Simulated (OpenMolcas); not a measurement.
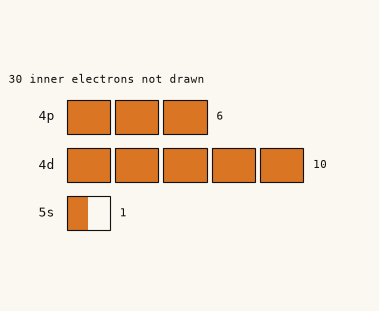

Figure 1. The outer shells of the leading configuration of the lowest level: a box for each of the 2l + 1 orbitals, shaded by the share of the shell that is filled, with the electron count at the right.

## I⁶⁺: multiconfigurational calculation

System: I⁶⁺.
Method: state-averaged CASSCF, active space 1 electron in the shells 5s 5p, basis ANO-R1, X2C scalar Hamiltonian, spin-orbit coupling by RASSI with atomic mean-field integrals (OpenMolcas).

### Summary

- outcome: converged
- lowest level: 5s ²S₁/₂
- first excited level: 5p ²P°₁/₂, 95,132 cm⁻¹ (measured: 104,960)
- energy of the lowest spin-free term: −7104.67795 hartree
- energy of the lowest spin-orbit level: −7104.67795 hartree
- largest spread among components of a term: 0.0 cm⁻¹
- hardware: 1 thread of Arm Neoverse V1, 24 GiB of memory available, shared host
- wall time: 6.3 s

### Notes

Caveats: small basis contracted for the neutral atom, rough for a high charge.

### Input
```
&GATEWAY
Coord
1

I 0.0 0.0 0.0
Basis=ANO-R1
Group=XYZ
NoMove
AngMom=0.0 0.0 0.0
AMFI
&SEWARD
&RASSCF
FileOrb=start.orb
Symmetry=1
Spin=2
nActEl=1 0 0
Inactive=14 9
Ras2=1 3
CIRoot=1 1 1
SDav=1
CIMx=300
Iter=120 100
PrWF=0.3
OrbListing=Nothing
MaxOrb=0
Atom
>>> COPY $Project.JobIph JOB001
&RASSCF
FileOrb=start.orb
Symmetry=2
Spin=2
nActEl=1 0 0
Inactive=14 9
Ras2=1 3
CIRoot=3 3 1
SDav=3
CIMx=300
Iter=120 100
PrWF=0.3
OrbListing=Nothing
MaxOrb=0
Atom
>>> COPY $Project.JobIph JOB002
&RASSI
NrOfJobIphs=2 1 3
1
1 2 3
IphNames
JOB001
JOB002
EJob
SpinOrbit
DIPRint=1.0
SOCoupling=1000.0
Subsets=2
MEES
Property=10
'ANGMOM' 1 'ANGMOM' 2 'ANGMOM' 3 'MLTPL  1' 1 'MLTPL  1' 2 'MLTPL  1' 3
'AMFI' 1 'AMFI' 2 'AMFI' 3 'MLTPL  2' 6
SOProperty=3
'ANGMOM' 1 'ANGMOM' 2 'ANGMOM' 3
```

The file start.orb holds starting orbitals from an earlier step. A driver script formed the levels outside the program, from RASSI's spin-orbit matrix and the active-space energies, averaged over the components of each term or state.

Launched with:
```bash
OMP_NUM_THREADS=1 MOLCAS_MEM=2252 MOLCAS_PROJECT=a pymolcas a.inp > a.log  # once for each step of the input, in one work folder
```

### Output (extracts)
```
--- SEWARD ---
Basis set label: I.ANO-R...6S5P3D1F.

      Electronic valence basis set:
      ------------------
      Associated Effective Charge  53.000000 au
      Associated Actual Charge     53.000000 au
      Nuclear Model: Finite nucleus - Gaussian distribution
        Gaussian exponent, Xi/bohr**(-2):  1.84442E+08

      Shell  nPrim  nBasis  Cartesian Spherical Contaminant
         s      23       6        X
         p      18       5        X
         d      12       3                 X
         f       6       1                 X
                  Relativistic X2C integrals
                  Atomic mean-field integrals
--- RASSCF ---
Wave function specifications:
      -----------------------------

      Number of closed shell electrons          46
      Number of electrons in active shells       1
      Max number of holes in RAS1 space          0
      Max nr of electrons in RAS3 space          0
      Number of inactive orbitals               23
      Number of active orbitals                  4
      Number of secondary orbitals              16
      Spin quantum number                      0.5
      State symmetry                             1
Orbital specifications:
      -----------------------

      Symmetry species                           1   2
                                                ag  au
      Frozen orbitals                            0   0
      Inactive orbitals                         14   9
      Active orbitals                            1   3
      RAS1 orbitals                              0   0
      RAS2 orbitals                              1   3
      RAS3 orbitals                              0   0
      Secondary orbitals                         6  10
      Deleted orbitals                           0   0
      Number of basis functions                 21  22
      Number of CSFs                             1
      Number of root(s) required                 1
      Iter CI   SX   CI       RASSCF       Energy    max ROT     max BLB   max BLB  Level Ln srch  Step   QN
          iter iter root      energy       change     param      element    value   shift minimum  type update
 Nr of preliminary CI iterations:   1
 ###############################################################################
 ###############################################################################
 ###                                                                         ###
 ###                                                                         ###
 ###    WARNING: Problems in orbital optimization.                           ###
 ###                                                                         ###
 ###                                                                         ###
 ###############################################################################
 ###############################################################################
  Warning: In symmetry  2, orbital p=  10 has diagonal density matrix element D(p,p) close to zero. D(p,p)=  0.000000E+00
  Warning: In symmetry  2, orbital p=  11 has diagonal density matrix element D(p,p) close to zero. D(p,p)=  0.000000E+00
        ...
  Warning: In symmetry  2, orbital p=  10 has diagonal density matrix element D(p,p) close to zero. D(p,p)=  0.000000E+00
  Warning: In symmetry  2, orbital p=  11 has diagonal density matrix element D(p,p) close to zero. D(p,p)=  0.000000E+00
  Warning: In symmetry  2, orbital p=  12 has diagonal density matrix element D(p,p) close to zero. D(p,p)=  0.000000E+00
        4   1    1    1  -104.67794665   -4.55E-12   0.00E+00    9  12 2  6.19E-09   0.50   0.00    SX    NO
      Convergence after  4 iterations
        5   1    1    1  -104.67794665    1.82E-12   0.00E+00    9  12 2  6.19E-09   0.50   0.00    SX    NO
      Natural orbitals and occupation numbers for root  1
      sym 1:   1.000000
      sym 2:   0.000000   0.000000   0.000000
::    RASSCF root number  1 Total energy:  -7104.67794665
--- RASSCF ---
Wave function specifications:
      -----------------------------

      Number of closed shell electrons          46
      Number of electrons in active shells       1
      Max number of holes in RAS1 space          0
      Max nr of electrons in RAS3 space          0
      Number of inactive orbitals               23
      Number of active orbitals                  4
      Number of secondary orbitals              16
      Spin quantum number                      0.5
      State symmetry                             2
Orbital specifications:
      -----------------------

      Symmetry species                           1   2
                                                ag  au
      Frozen orbitals                            0   0
      Inactive orbitals                         14   9
      Active orbitals                            1   3
      RAS1 orbitals                              0   0
      RAS2 orbitals                              1   3
      RAS3 orbitals                              0   0
      Secondary orbitals                         6  10
      Deleted orbitals                           0   0
      Number of basis functions                 21  22
      Number of CSFs                             3
      Number of root(s) required                 3
      Iter CI   SX   CI       RASSCF       Energy    max ROT     max BLB   max BLB  Level Ln srch  Step   QN
          iter iter root      energy       change     param      element    value   shift minimum  type update
 Nr of preliminary CI iterations:   1
 ###############################################################################
 ###############################################################################
 ###                                                                         ###
 ###                                                                         ###
 ###    WARNING: Problems in orbital optimization.                           ###
 ###                                                                         ###
 ###                                                                         ###
 ###############################################################################
 ###############################################################################
  Warning: In symmetry  1, orbital p=  15 has diagonal density matrix element D(p,p) close to zero. D(p,p)=  0.000000E+00
      Total energies have been shifted. Add                -7000.00 au
        ...
 ###############################################################################
 ###############################################################################
  Warning: In symmetry  1, orbital p=  15 has diagonal density matrix element D(p,p) close to zero. D(p,p)=  0.000000E+00
        4   1    1    0  -104.20322790    3.64E-12   0.00E+00    9  15 1  3.18E-08   0.50   0.00    SX    NO
      Convergence after  4 iterations
        5   1    1    0  -104.20322790    2.73E-12   0.00E+00    9  15 1  3.18E-08   0.50   0.00    SX    NO
      Natural orbitals and occupation numbers for root  1
      sym 1:   0.000000
      sym 2:   0.000000   1.000000   0.000000
      Natural orbitals and occupation numbers for root  2
      sym 1:   0.000000
      sym 2:   1.000000  -0.000000   0.000000
      Natural orbitals and occupation numbers for root  3
      sym 1:   0.000000
      sym 2:   0.000000   0.000000   1.000000
::    RASSCF root number  1 Total energy:  -7104.20322790
::    RASSCF root number  2 Total energy:  -7104.20322790
::    RASSCF root number  3 Total energy:  -7104.20322790
--- RASSI ---
SPIN-FREE ENERGIES:
  (Shifted by EMIN (a.u.) =      -7104.6779466470)

 SF State       Relative EMIN(au)   Rel lowest level(eV)    D:o, cm**(-1)      L_eff

     1             0.0000000000        0.0000000000              0.0000         0.0
     2             0.4747187481       12.9177552114         104188.7222         1.0
     3             0.4747187481       12.9177552114         104188.7222         1.0
     4             0.4747187481       12.9177552114         104188.7222         1.0
     Dipole printing threshold changed to   1.00000000E+00

++ Dipole transition strengths (spin-free states):
   -----------------------------------------------
     for osc. strength at least  1.00000000E+00

  ( Max oscillator strength is only   0.38981306019265721      )
--
Eigenvalues of complex Hamiltonian:
   -----------------------------------
  (Shifted by EMIN (a.u.) =      -7104.6779466470)

 SO State       Relative EMIN(au)   Rel lowest level(eV)    D:o, cm**(-1)     J-value

     1             0.0000000000        0.0000000000              0.0000         0.4
     2             0.0000000000        0.0000000000              0.0000         0.4
     3             0.4334541304       11.7948877628          95132.1855         0.4
     4             0.4334541304       11.7948877628          95132.1855         0.4
     5             0.4953510569       13.4791889357         108716.9906         1.4
     6             0.4953510569       13.4791889357         108716.9906         1.4
     7             0.4953510569       13.4791889357         108716.9906         0.8
     8             0.4953510569       13.4791889357         108716.9906         0.8
Weights of the five most important spin-orbit-free states for each spin-orbit state.

 SO State  Total energy (au)           Spin-free states, spin, and weights
 -------------------------------------------------------------------------------------------------------
    1         0.000000       1 0.5  1.0000    4 0.5  0.0000    3 0.5  0.0000    2 0.5  0.0000
    2         0.000000       1 0.5  1.0000    4 0.5  0.0000    3 0.5  0.0000    2 0.5  0.0000
    3         0.433454       4 0.5  0.3333    3 0.5  0.3333    2 0.5  0.3333    1 0.5  0.0000
    4         0.433454       4 0.5  0.3333    3 0.5  0.3333    2 0.5  0.3333    1 0.5  0.0000
    5         0.495351       4 0.5  0.6667    3 0.5  0.1667    2 0.5  0.1667    1 0.5  0.0000
    6         0.495351       4 0.5  0.6667    3 0.5  0.1667    2 0.5  0.1667    1 0.5  0.0000
    7         0.495351       3 0.5  0.5000    2 0.5  0.5000    4 0.5  0.0000    1 0.5  0.0000
    8         0.495351       3 0.5  0.5000    2 0.5  0.5000    4 0.5  0.0000    1 0.5  0.0000
 -------------------------------------------------------------------------------------------------------
```

### Spin-orbit levels, grouped by J and assigned

| Configuration | Level | E (eV) | LS purity (%) | Landé g |
| --- | --- | --- | --- | --- |
| 5s | ²S₁/₂ | 0 | 100 | 2.002 |
| 5p | ²P°₁/₂ | 11.79 | 100 | 0.666 |
| 5p | ²P°₃/₂ | 13.48 | 100 | 1.334 |

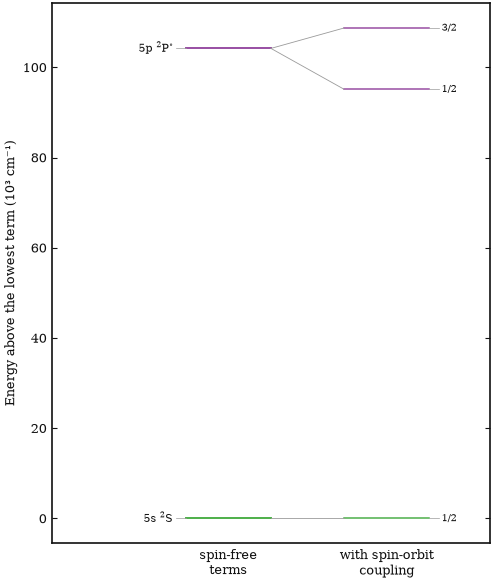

Figure 2. Terms of I VII (I⁶⁺) without and with spin-orbit coupling; numbers at the right are J. 5s ²S (at 0) gives the one level J = 1/2; 5p ²P° (at 104,000 cm⁻¹) splits over 13,600 cm⁻¹ into J = 1/2, 3/2 from the bottom up (normal). The ground level lies 0 below the lowest term.
